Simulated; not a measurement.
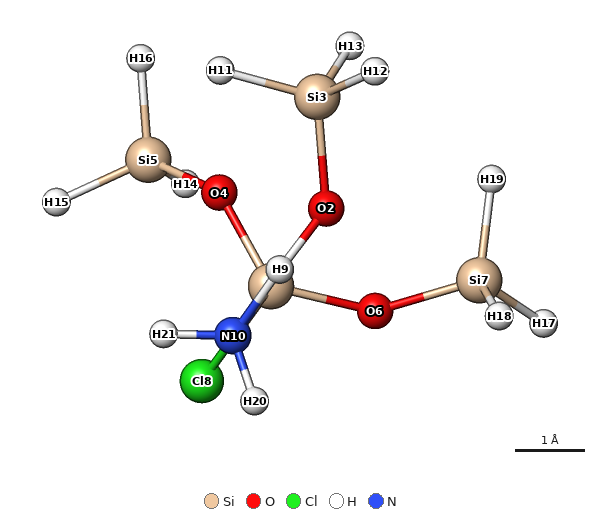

Figure 1. The input geometry (ball-and-stick view, seen at a tilt; atoms are numbered from 1 in the order of the input). Bond lengths as drawn: Cl–Si 2.12 Å, H–N 1.01 to 1.26 Å, H–O 1.22 Å, H–Si 1.48 to 1.49 Å, N–Si 1.82 Å and O–Si 1.61 to 1.65 Å.

Run report: Si₄NH₁₂ClO₃, single-point calculation

Si₄NH₁₂ClO₃, computed with RKS PBE0-D4/def2-TZVPP.

The geometry is a transition state. The reaction was set up to form Si1–N10 and O2–H9 and to break Si1–O2 and H9–N10 (atoms counted from 1 in the order of the input); sticks are drawn by distance alone. The geometry comes from this level: PBE0-D4/def2-TZVP.

## Output
```
Functional definition: PBE0
  name "PBE0"
  cite "Adamo & Barone, J. Chem. Phys. 110, 6158 (1999) doi:10.1063/1.478522"
  cite "Perdew, Burke & Ernzerhof, Phys. Rev. Lett. 77, 3865 (1996) doi:10.1103/PhysRevLett.77.3865"
  parent pbe
  parameter a = 0.25
  parameter kappa = 0.804
  parameter beta = 0.06672455060314922
  exchange = (1 - a)*pbe_x(kappa = kappa, mu = beta*pi^2/3) + a*exact_x
  correlation = pbe_c(beta = beta)
2805 factors; their error is unknown
mean field evaluation 1: about -51832.0358 eV, gradient 9.5e1 eV
mean field evaluation 2: about -51809.8108 eV, gradient 1.4e2 eV
mean field evaluation 4: about -51846.2477 eV, gradient 7.9e0 eV
mean field evaluation 8: about -51846.3538 eV, gradient 2.2e-1 eV
mean field evaluation 16: about -51846.4651 eV, gradient 6.3e-5 eV
mean field -51846.46511836 eV, -1905.3224503033 hartree, gradient 8.5e-5 eV, S^2 0.000000; 0 other end points of the search recorded, 0 dependent functions left out
reference -51846.46516700 eV, -1905.3224520909 hartree; 58, 58 occupied and 444, 444 virtual orbitals, 2805 factors
Total energy: -51847.13888057 eV, -1905.3472106079 hartree
```

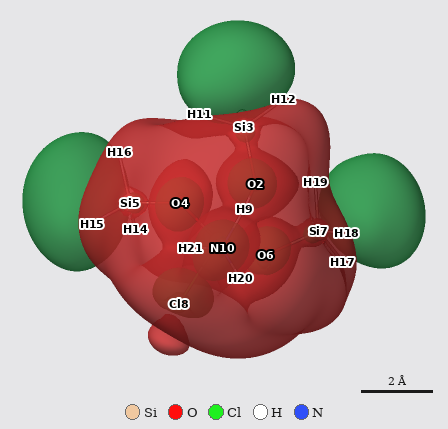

Figure 2. One frontier orbital at ±0.03 Å⁻³ᐟ² (green and red are the two phases), seen face on. The LUMO, at −0.28 eV. Its weight (Hirshfeld) is mainly on Si5 (15 %), Si7 (10 %), Si3 (10 %), H21 (10 %) and Si1 (10 %).

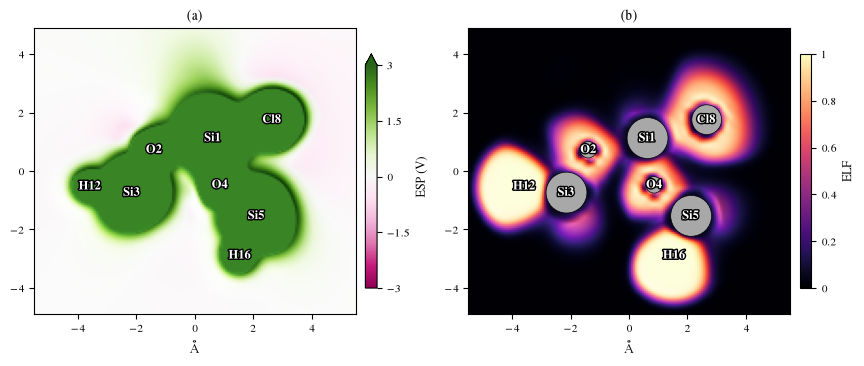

Figure 3. (a) molecular electrostatic potential; (b) electron localisation function on the plane of atoms O4, Si5 and H16. Grey discs, where drawn, cover atomic cores. The section cuts through Si, O, Cl and H sites. Si–O (1.62 Å): the ELF peaks at about 0.90 between the atoms. Si–Cl (2.12 Å): the ELF peaks at about 0.90 between the atoms, which marks a shared but strongly polarised pair. Si–H (1.49 Å): the ELF climbs to about 1 towards the hydrogen, as it does in any bond to H.

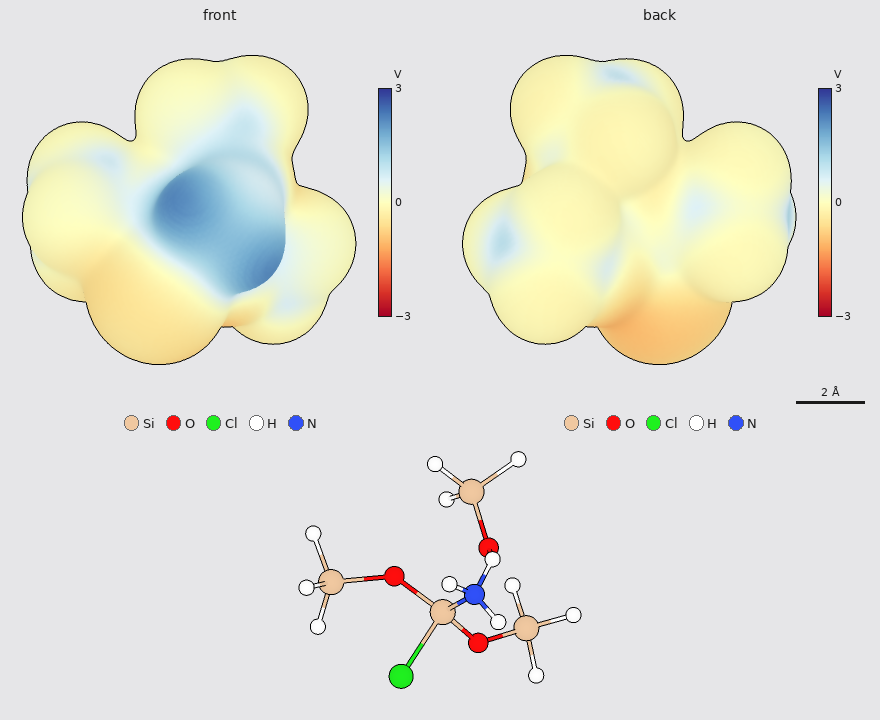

Figure 4. The molecular electrostatic potential painted on the density surface at 0.001 e/bohr³, seen at a tilt and from behind; the colour scale runs from red (negative) to blue (positive). The bare structure is drawn below in the same view.

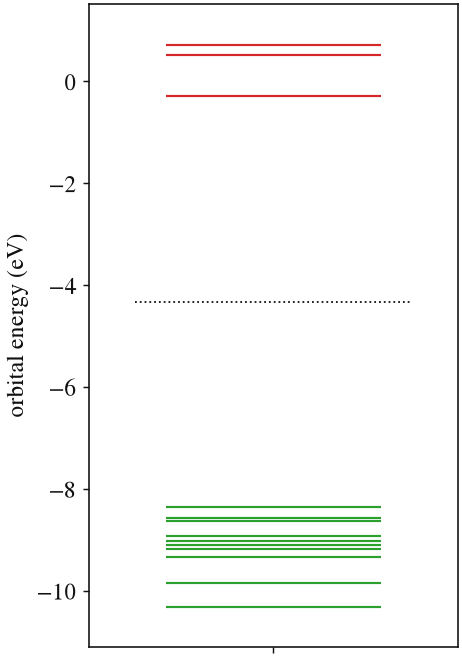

Figure 5. Orbital energies near the frontier; the dotted line parts filled from empty levels, and levels within 0.02 eV of each other stand side by side. Highest filled −8.37 eV, lowest empty −0.28 eV, 8.09 eV apart.

The run was set up as follows.

## Input file
```yaml
crystal:
  periodic: [false, false, false]
  atoms:
    - {symbol: Si, position_ang: [0.541813, 0.118307, 0.838783]}
    - {symbol: O, position_ang: [0.479125, 0.206326, -1.236553]}
    - {symbol: Si, position_ang: [-0.837527, 0.396624, -2.206814]}
    - {symbol: O, position_ang: [-1.040264, 0.475395, 0.798182]}
    - {symbol: Si, position_ang: [-2.266224, 0.717009, 1.880414]}
    - {symbol: O, position_ang: [1.107507, -1.386284, 0.692727]}
    - {symbol: Si, position_ang: [1.379788, -2.438073, -0.550415]}
    - {symbol: Cl, position_ang: [0.880441, 0.360192, 2.921732]}
    - {symbol: H, position_ang: [1.247206, 1.063871, -0.844080]}
    - {symbol: N, position_ang: [1.671484, 1.438757, 0.285232]}
    - {symbol: H, position_ang: [-1.453776, 1.738647, -2.014145]}
    - {symbol: H, position_ang: [-0.406202, 0.280275, -3.625402]}
    - {symbol: H, position_ang: [-1.844681, -0.653051, -1.915626]}
    - {symbol: H, position_ang: [-2.383164, -0.427200, 2.814315]}
    - {symbol: H, position_ang: [-2.048072, 1.976666, 2.632333]}
    - {symbol: H, position_ang: [-3.502147, 0.832709, 1.068833]}
    - {symbol: H, position_ang: [1.773580, -3.719368, 0.085218]}
    - {symbol: H, position_ang: [2.492229, -1.960529, -1.408023]}
    - {symbol: H, position_ang: [0.159724, -2.656955, -1.363833]}
    - {symbol: H, position_ang: [2.640487, 1.276284, 0.533543]}
    - {symbol: H, position_ang: [1.408671, 2.360297, 0.613677]}
basis:
  gaussian: {orbitals: def2-TZVPP}
hamiltonian: {xc: pbe0, dispersion: d4}
output: {orbitals: {seedname: orbitals}}
```

Run as:
```bash
dft run in.yaml --threads 4 --pin off --events-out ev --progress --plain --max-ram 46080MiB --backend cuda --devices 0, --max-vram 37GiB
```

## Results in brief

| quantity | value |
| --- | --- |
| outcome | converged |
| total energy | −51847.1389 eV |
| mean-field energy | −51846.4652 eV |
| dispersion energy | −0.6737 eV |
| SCF solution under orbital rotations | stable |
| HOMO | −8.37 eV |
| LUMO | −0.28 eV |
| hardware | 4 CPU threads and a GPU, shared host |
| wall time | 3.9 s (CPU time 4.8 s) |
| peak memory | 1.1 GiB |

Hardware used: one NVIDIA H100 GPU, with 4 threads of AMD EPYC 7R13. The machine and GPU were shared with other jobs. The program was a development build.
